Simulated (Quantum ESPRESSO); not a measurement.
# Angle-resolved view of the (001) face of hcp Zn (6-atom slab), part 3 of 5

Wanted: the bands by layer, the work function or ionisation potential, and valence spectra of the (001) face of hcp Zn (6-atom slab).

Quantum ESPRESSO 7.5; DFT, PBEsol, plane waves, ultrasoft GBRV pseudopotentials, scalar-relativistic.

So far. Step 2 (The crystal that the slab is cut from): The run ends at a pressure of -5.38 GPa.

## (4) Self-consistent run

The self-consistent run comes first.

scf.in

```
&control
  calculation = 'scf'
  prefix = 'pes'
  outdir = './tmp'
  pseudo_dir = './pp'
  tprnfor = .true.
/
&system
  ibrav = 0
  nat = 6
  ntyp = 1
  ecutwfc = 40.0
  ecutrho = 200.0
  occupations = 'smearing'
  nbnd = 68
  smearing = 'fd'
  degauss = 0.00367
/
&electrons
  conv_thr = 3.6e-08
  mixing_beta = 0.3
  electron_maxstep = 120
  mixing_mode = 'local-TF'
/
ATOMIC_SPECIES
Zn 65.3800 zn_pbesol_v1.uspp.F.UPF
CELL_PARAMETERS angstrom
 2.670000120 0.000000000 0.000000000
 -1.335000060 2.312286850 0.000000000
 0.000000000 0.000000000 25.415002210
ATOMIC_POSITIONS crystal
Zn 0.333333330 0.666666670 0.733498320
Zn 0.666666670 0.333333330 0.640074750
Zn 0.333333330 0.666666670 0.548849100
Zn 0.666666670 0.333333330 0.451150900
Zn 0.333333330 0.666666670 0.359925250
Zn 0.666666670 0.333333330 0.266501680
K_POINTS automatic
18 18 1 0 0 0
```

On the command line:

```sh
> OMP_NUM_THREADS=1 mpirun -n 4 pw.x -nk 4 -in scf.in > scf.out
```

What it wrote:

```text
[banner, memory and clock lines left out]
Program PWSCF v.7.5 starts

          URL

     Message from routine setup:
     using ibrav=0 with symmetry is DISCOURAGED, use correct ibrav instead

     G-vector sticks info

     bravais-lattice index     =            0
     lattice parameter (alat)  =       5.0456  a.u.
     unit-cell volume          =    1058.8629 (a.u.)^3
     number of atoms/cell      =            6
     number of atomic types    =            1
     number of electrons       =       120.00
     number of Kohn-Sham states=           68
     kinetic-energy cutoff     =      40.0000  Ry
     charge density cutoff     =     200.0000  Ry
     scf convergence threshold =      3.6E-08
     mixing beta               =       0.3000
     number of iterations used =            8  local-TF  mixing
     Exchange-correlation= SLA  PW   PSX  PSC
                           (   1   4  10   8   0   0   0)

     celldm(1)=   5.045569  celldm(2)=   0.000000  celldm(3)=   0.000000
     celldm(4)=   0.000000  celldm(5)=   0.000000  celldm(6)=   0.000000

     crystal axes: (cart. coord. in units of alat)
               a(1) = (   1.000000   0.000000   0.000000 )
               a(2) = (  -0.500000   0.866025   0.000000 )
               a(3) = (   0.000000   0.000000   9.518727 )

     reciprocal axes: (cart. coord. in units 2 pi/alat)
               b(1) = (  1.000000  0.577351 -0.000000 )
               b(2) = (  0.000000  1.154701  0.000000 )
               b(3) = (  0.000000 -0.000000  0.105056 )

     PseudoPot. # 1 for Zn read from file:
     ./pp/zn_pbesol_v1.uspp.F.UPF
     Pseudo is Ultrasoft, Zval = 20.0
     Generated by new atomic code, or converted to UPF format
     Using radial grid of  943 points,  6 beta functions with:
                l(1) =   0
                l(2) =   0
                l(3) =   1
                l(4) =   1
                l(5) =   2
                l(6) =   2
     Q(r) pseudized with  8 coefficients,  rinner =    1.100   1.100   1.100
                                                       1.100   1.100

     atomic species   valence    mass     pseudopotential
     Zn               20.00    65.38000     Zn( 1.00)

     12 Sym. Ops., with inversion, found

   Cartesian axes

     site n.     atom                  positions (alat units)
         1        Zn     tau(   1) = (  -0.0000000   0.5773500   6.9819703  )
         2        Zn     tau(   2) = (   0.5000000   0.2886750   6.0926968  )
         3        Zn     tau(   3) = (  -0.0000000   0.5773500   5.2243447  )
         4        Zn     tau(   4) = (   0.5000000   0.2886750   4.2943822  )
         5        Zn     tau(   5) = (  -0.0000000   0.5773500   3.4260302  )
         6        Zn     tau(   6) = (   0.5000000   0.2886750   2.5367567  )

     number of k points=    37  Fermi-Dirac smearing, width (Ry)=  0.0037
                       cart. coord. in units 2pi/alat
        k(    1) = (   0.0000000   0.0000000   0.0000000), wk =   0.0061728
        k(    2) = (   0.0000000   0.0641501   0.0000000), wk =   0.0370370
        k(    3) = (   0.0000000   0.1283001   0.0000000), wk =   0.0370370
        k(    4) = (   0.0000000   0.1924502   0.0000000), wk =   0.0370370
        k(    5) = (   0.0000000   0.2566002   0.0000000), wk =   0.0370370
        k(    6) = (   0.0000000   0.3207503   0.0000000), wk =   0.0370370
        k(    7) = (   0.0000000   0.3849004   0.0000000), wk =   0.0370370
        k(    8) = (   0.0000000   0.4490504   0.0000000), wk =   0.0370370
        k(    9) = (   0.0000000   0.5132005   0.0000000), wk =   0.0370370
        k(   10) = (   0.0000000  -0.5773505   0.0000000), wk =   0.0185185
        k(   11) = (   0.0555556   0.0962251   0.0000000), wk =   0.0370370
        k(   12) = (   0.0555556   0.1603751   0.0000000), wk =   0.0740741
        k(   13) = (   0.0555556   0.2245252   0.0000000), wk =   0.0740741
        k(   14) = (   0.0555556   0.2886753   0.0000000), wk =   0.0740741
        k(   15) = (   0.0555556   0.3528253   0.0000000), wk =   0.0740741
        k(   16) = (   0.0555556   0.4169754   0.0000000), wk =   0.0740741
[...]
k(   30) = (   0.1666667   0.5452755   0.0000000), wk =   0.0740741
        k(   31) = (   0.2222222   0.3849004   0.0000000), wk =   0.0370370
        k(   32) = (   0.2222222   0.4490504   0.0000000), wk =   0.0740741
        k(   33) = (   0.2222222   0.5132005   0.0000000), wk =   0.0740741
        k(   34) = (   0.2222222   0.5773505   0.0000000), wk =   0.0370370
        k(   35) = (   0.2777778   0.4811254   0.0000000), wk =   0.0370370
        k(   36) = (   0.2777778   0.5452755   0.0000000), wk =   0.0740741
        k(   37) = (   0.3333333   0.5773505   0.0000000), wk =   0.0123457

     Dense  grid:    50593 G-vectors     FFT dimensions: (  24,  24, 225)

     Smooth grid:    36187 G-vectors     FFT dimensions: (  24,  24, 200)

     Initial potential from superposition of free atoms

     starting charge     119.9992, renormalised to     120.0000

     negative rho (up, down):  5.965E-04 0.000E+00
     Starting wfcs are   78 randomized atomic wfcs

     per-process dynamical memory:    88.4 Mb

     Self-consistent Calculation

     iteration #  1     ecut=    40.00 Ry     beta= 0.30
     Davidson diagonalization with overlap
     ethr =  1.00E-02,  avg # of iterations =  3.8

     Threshold (ethr) on eigenvalues was too large:
     Diagonalizing with lowered threshold

     Davidson diagonalization with overlap
     ethr =  1.80E-04,  avg # of iterations =  3.4

     negative rho (up, down):  5.241E-04 0.000E+00

     total energy              =   -2767.42724387 Ry
     estimated scf accuracy    <       0.21639003 Ry

     iteration #  2     ecut=    40.00 Ry     beta= 0.30
     Davidson diagonalization with overlap
     ethr =  1.80E-04,  avg # of iterations =  1.0

     negative rho (up, down):  4.484E-04 0.000E+00

     total energy              =   -2767.40076954 Ry
     estimated scf accuracy    <       0.08634902 Ry

     iteration #  3     ecut=    40.00 Ry     beta= 0.30
     Davidson diagonalization with overlap
     ethr =  7.20E-05,  avg # of iterations =  2.4

     negative rho (up, down):  4.146E-04 0.000E+00

     total energy              =   -2767.41051407 Ry
     estimated scf accuracy    <       0.00843985 Ry

     iteration #  4     ecut=    40.00 Ry     beta= 0.30
     Davidson diagonalization with overlap
     ethr =  7.03E-06,  avg # of iterations =  3.9

     negative rho (up, down):  3.966E-04 0.000E+00

     total energy              =   -2767.41066578 Ry
[...]
End of self-consistent calculation

          k = 0.0000 0.0000 0.0000 (  4489 PWs)   bands (ev):

  -120.3213-120.3213-120.3144-120.3139-120.0588-120.0587 -74.6397 -74.6385
   -74.6280 -74.6233 -74.6155 -74.6155 -74.6155 -74.6155 -74.6091 -74.6091
   -74.6084 -74.6084 -74.3821 -74.3821 -74.3511 -74.3511 -74.3510 -74.3510
    -4.5490  -4.1335  -3.2801  -2.8008  -2.5855  -2.5791  -1.8914  -1.8233
    -1.7207  -1.7207  -1.7179  -1.7179  -1.6957  -1.6957  -1.6664  -1.6664
    -1.6204  -1.4374  -1.4374  -1.4350  -1.4350  -1.3229  -1.3229  -1.2652
    -1.2652  -1.1581  -1.1580  -1.1226  -1.1142  -1.1142  -0.9423  -0.9423
    -0.9423  -0.9423   0.1833   2.0123   3.3352   5.8074   8.1068   9.5804
     9.7334  11.3610  11.4874  13.9299

          k = 0.0000 0.0642 0.0000 (  4453 PWs)   bands (ev):

  -120.3212-120.3212-120.3143-120.3139-120.0587-120.0587 -74.6396 -74.6383
   -74.6280 -74.6233 -74.6163 -74.6163 -74.6157 -74.6157 -74.6099 -74.6093
   -74.6093 -74.6086 -74.3820 -74.3820 -74.3519 -74.3519 -74.3513 -74.3513
    -4.4587  -4.0453  -3.1992  -2.7401  -2.5407  -2.5324  -1.8862  -1.8207
    -1.7344  -1.7302  -1.7118  -1.7002  -1.6967  -1.6783  -1.6760  -1.6465
    -1.6311  -1.4570  -1.4452  -1.4214  -1.4170  -1.3444  -1.3271  -1.3012
    -1.2684  -1.2451  -1.1762  -1.1596  -1.1137  -1.0114  -0.9606  -0.9443
    -0.9443  -0.8941   0.2888   2.0872   3.4591   5.8957   8.1887   9.6649
     9.8203  11.4468  11.5732  14.0171

          k = 0.0000 0.1283 0.0000 (  4463 PWs)   bands (ev):

  -120.3210-120.3210-120.3141-120.3137-120.0584-120.0584 -74.6391 -74.6380
   -74.6279 -74.6234 -74.6187 -74.6186 -74.6164 -74.6164 -74.6123 -74.6116
   -74.6100 -74.6092 -74.3818 -74.3818 -74.3543 -74.3543 -74.3519 -74.3519
[...]
10.0810  11.7032  11.8299  14.2772

          k = 0.0000 0.1925 0.0000 (  4467 PWs)   bands (ev):

  -120.3207-120.3207-120.3137-120.3133-120.0581-120.0581 -74.6384 -74.6374
[...]
10.5147  12.1268  12.2551  14.7007

          k = 0.0000 0.2566 0.0000 (  4487 PWs)   bands (ev):

  -120.3202-120.3202-120.3133-120.3129-120.0577-120.0577 -74.6375 -74.6368
[...]
11.1197  12.7026  12.8375  13.7693

          k = 0.0000 0.3208 0.0000 (  4507 PWs)   bands (ev):

  -120.3198-120.3198-120.3128-120.3125-120.0572-120.0572 -74.6366 -74.6362
[...]
11.6313  11.8705  11.9007  12.7746

          k = 0.0000 0.3849 0.0000 (  4515 PWs)   bands (ev):

  -120.3194-120.3194-120.3124-120.3121-120.0568-120.0568 -74.6371 -74.6368
[...]
10.5625  11.0377  11.5009  12.7187

          k = 0.0000 0.4491 0.0000 (  4523 PWs)   bands (ev):

  -120.3190-120.3190-120.3120-120.3118-120.0565-120.0565 -74.6404 -74.6403
[...]
9.3724  10.1769  10.7952  12.3160

          k = 0.0000 0.5132 0.0000 (  4546 PWs)   bands (ev):

  -120.3188-120.3188-120.3118-120.3116-120.0563-120.0563 -74.6427 -74.6426
[...]
8.8460   9.7251  10.2595  11.7704

          k = 0.0000-0.5774 0.0000 (  4546 PWs)   bands (ev):

  -120.3187-120.3187-120.3117-120.3116-120.0562-120.0562 -74.6436 -74.6434
[...]
8.3811   9.1508  10.3871  12.1297

          k = 0.0556 0.0962 0.0000 (  4457 PWs)   bands (ev):

  -120.3211-120.3211-120.3141-120.3137-120.0585-120.0585 -74.6392 -74.6381
[...]
9.9941  11.6179  11.7444  14.1909

          k = 0.0556 0.1604 0.0000 (  4460 PWs)   bands (ev):

  -120.3208-120.3208-120.3139-120.3135-120.0582-120.0582 -74.6386 -74.6376
[...]
10.3413  11.9583  12.0857  14.5346

          k = 0.0556 0.2245 0.0000 (  4483 PWs)   bands (ev):

  -120.3204-120.3204-120.3135-120.3131-120.0579-120.0579 -74.6378 -74.6370
[...]
10.8610  12.4618  12.5924  15.0235

          k = 0.0556 0.2887 0.0000 (  4511 PWs)   bands (ev):

  -120.3200-120.3200-120.3130-120.3127-120.0574-120.0574 -74.6369 -74.6364
[...]
11.5494  12.6438  12.9626  13.2372

          k = 0.0556 0.3528 0.0000 (  4533 PWs)   bands (ev):

  -120.3195-120.3195-120.3126-120.3123-120.0570-120.0570 -74.6363 -74.6361
[...]
10.8731  11.7414  12.0330  12.4375

          k = 0.0556 0.4170 0.0000 (  4532 PWs)   bands (ev):

  -120.3192-120.3192-120.3122-120.3120-120.0566-120.0566 -74.6387 -74.6385
[...]
9.6854  10.6472  11.3087  12.4502

          k = 0.0556 0.4811 0.0000 (  4541 PWs)   bands (ev):

[...]
k = 0.1667 0.5453 0.0000 (  4548 PWs)   bands (ev):

  -120.3186-120.3186-120.3116-120.3114-120.0561-120.0561 -74.6412 -74.6411
[...]
8.7598  10.1759  10.7860  11.2383

          k = 0.2222 0.3849 0.0000 (  4561 PWs)   bands (ev):

  -120.3190-120.3190-120.3120-120.3118-120.0564-120.0564 -74.6374 -74.6373
[...]
10.5089  10.8269  11.4964  11.6325

          k = 0.2222 0.4491 0.0000 (  4553 PWs)   bands (ev):

  -120.3187-120.3187-120.3117-120.3116-120.0562-120.0562 -74.6387 -74.6386
[...]
9.7733  10.2180  10.4449  11.0947

          k = 0.2222 0.5132 0.0000 (  4539 PWs)   bands (ev):

  -120.3185-120.3185-120.3115-120.3114-120.0560-120.0560 -74.6395 -74.6394
[...]
9.4848   9.8639  10.0236  10.7295

          k = 0.2222 0.5774 0.0000 (  4537 PWs)   bands (ev):

  -120.3185-120.3185-120.3114-120.3114-120.0560-120.0560 -74.6397 -74.6396
[...]
9.3254   9.5343   9.8514  10.1240

          k = 0.2778 0.4811 0.0000 (  4539 PWs)   bands (ev):

  -120.3185-120.3185-120.3115-120.3114-120.0560-120.0560 -74.6385 -74.6385
[...]
9.1488   9.3396  10.0806  10.2451

          k = 0.2778 0.5453 0.0000 (  4549 PWs)   bands (ev):

  -120.3184-120.3184-120.3114-120.3113-120.0559-120.0559 -74.6379 -74.6378
[...]
5.6807   5.9762   6.4036   6.5199   7.5947   7.6464   7.9372   8.3876
     8.4387   9.1255   9.5929   9.8267

          k = 0.3333 0.5774 0.0000 (  4551 PWs)   bands (ev):

  -120.3184-120.3184-120.3113-120.3113-120.0559-120.0559 -74.6358 -74.6358
   -74.6353 -74.6352 -74.6342 -74.6342 -74.6287 -74.6275 -74.6275 -74.6274
   -74.6239 -74.6239 -74.3789 -74.3789 -74.3706 -74.3706 -74.3705 -74.3705
    -2.1083  -2.0292  -2.0145  -2.0145  -1.9663  -1.9662  -1.8287  -1.8287
    -1.8220  -1.8083  -1.8059  -1.7000  -1.7000  -1.5728  -1.5728  -1.5055
    -1.4587  -1.3891  -1.3636  -1.3636  -1.3597  -1.3550  -1.2195  -1.1846
    -1.1452  -1.1452  -1.0583  -1.0583  -0.9940  -0.9940   5.8481   5.8481
     6.0570   6.2108   6.2108   6.5463   7.0754   7.0754   7.5213   8.4328
     8.4566   8.4566   9.7287   9.7287

     the Fermi energy is     6.0188 ev

!    total energy              =   -2767.41070456 Ry
     estimated scf accuracy    <          9.9E-10 Ry
     smearing contrib. (-TS)   =      -0.00060915 Ry
     internal energy E=F+TS    =   -2767.41009541 Ry

     The total energy is F=E-TS. E is the sum of the following terms:
     one-electron contribution =  -15168.82932583 Ry
     hartree contribution      =    7594.61178276 Ry
     xc contribution           =    -250.24835619 Ry
     ewald contribution        =    5057.05580385 Ry

     convergence has been achieved in  12 iterations

     Forces acting on atoms (cartesian axes, Ry/au):

     atom    1 type  1   force =     0.00000000    0.00000000   -0.00099816
     atom    2 type  1   force =     0.00000000    0.00000000    0.00069705
     atom    3 type  1   force =    -0.00000000   -0.00000000   -0.00973848
     atom    4 type  1   force =     0.00000000    0.00000000    0.00973848
     atom    5 type  1   force =     0.00000000   -0.00000000   -0.00069705
     atom    6 type  1   force =     0.00000000    0.00000000    0.00099816

     Total force =     0.013879     Total SCF correction =     0.000199

     XML data file, charge density, pseudopotentials, collected wavefunctions

                                        0.00s GPU  (     457 calls)
```

Wall time 2.9 min (4 MPI ranks of Intel Xeon at 2.50GHz (Skylake/Cascade Lake), shared host); 11 min of CPU time.

This step gave:

```
free energy  : -37652.5408 eV
Fermi energy : 6.019 eV
```

## (5) Planar potential and vacuum level

pp.x writes the bare plus Hartree potential and average.x takes its planar mean, whose flat part in the vacuum is the vacuum level.

pp.in

```
&inputpp
  prefix = 'pes'
  outdir = './tmp'
  filplot = 'v.dat'
  plot_num = 11
/
```

average.in

```
1
v.dat
1.0
400
3
3.779
```

On the command line:

```sh
> OMP_NUM_THREADS=1 pp.x -in pp.in > pp.out
> OMP_NUM_THREADS=1 average.x < average.in > average.out
```

What it wrote:

```text
[banner, memory and clock lines left out]
Program POST-PROC v.7.5 starts

          URL

     ./tmp/pes.save/

     IMPORTANT: XC functional enforced from input :
     Exchange-correlation= PBESOL
                           (   1   4  10   8   0   0   0)
     Any further DFT definition will be discarded
     Please, verify this is what you really want

     G-vector sticks info

     negative rho (up, down):  4.926E-04 0.000E+00

     Calling punch_plot, plot_num =  11
     Writing data to file  v.dat
     Message from routine chdens:
     namelist plot not found or invalid, exiting
```

Wall time 4 s (1 MPI rank).

This step gave:

| Property | Result |
| --- | --- |
| work function, upper face | 4.206 eV |
| work function, lower face | 4.206 eV |

The planar mean, electrostatic potential oscillates, so the rows of the table below give means over windows of 2.38 Å about each position, cut where the curve ends. Its maxima inside the range that stand out by 2 % of the span (Å: eV): 7.9: 0.376, 10.3: 0.0406, 12.7: 0.895, 15.1: 0.0406, 17.5: 0.376. Its minima: 6.8: -14.9, 9.1: -15.2, 11.4: -15.2, 14.0: -15.2, 16.3: -15.2, 18.6: -14.9.

From the Fermi level. Planar mean, electrostatic potential against z; means over each step:

```
z (Å)  planar mean, electrostatic potential (eV)
 1.19                                       4.21
 3.57                                       4.17
 5.95                                      -4.05
 8.33                                      -6.81
10.71                                      -7.18
13.09                                      -6.19
15.47                                      -7.20
17.85                                      -6.72
20.23                                       1.60
22.61                                       4.20
24.99                                       4.21
```

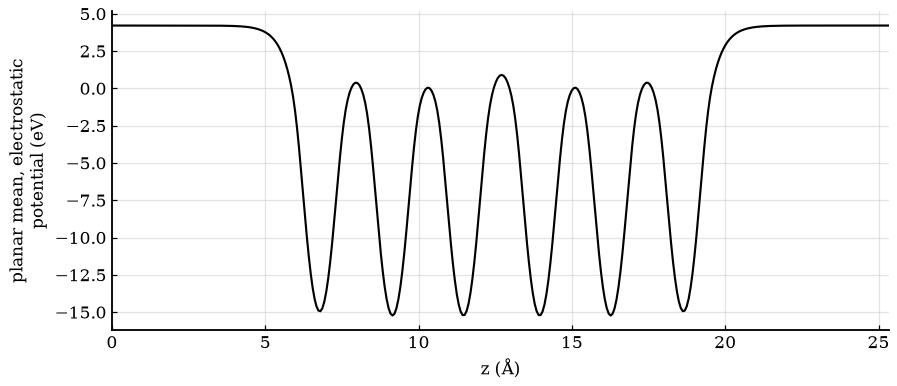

Planar mean, electrostatic potential against z.

[end of part 3 of 5]

[Logs are printed without paths, hosts, clocks, repeated set-up lines and the standing remarks that a program may print on its own settings, such as how far it seeks lower states.]

[Hosts, paths, dates, database ids (printed as entryN), source tags and the programs' standing remarks are cut or masked in the printed files.]

[Maps of the electrostatic potential energy from the unnamed code leave out the sawtooth potential of an applied field or a dipole correction, so their vacuum need not be flat; work functions include it.]
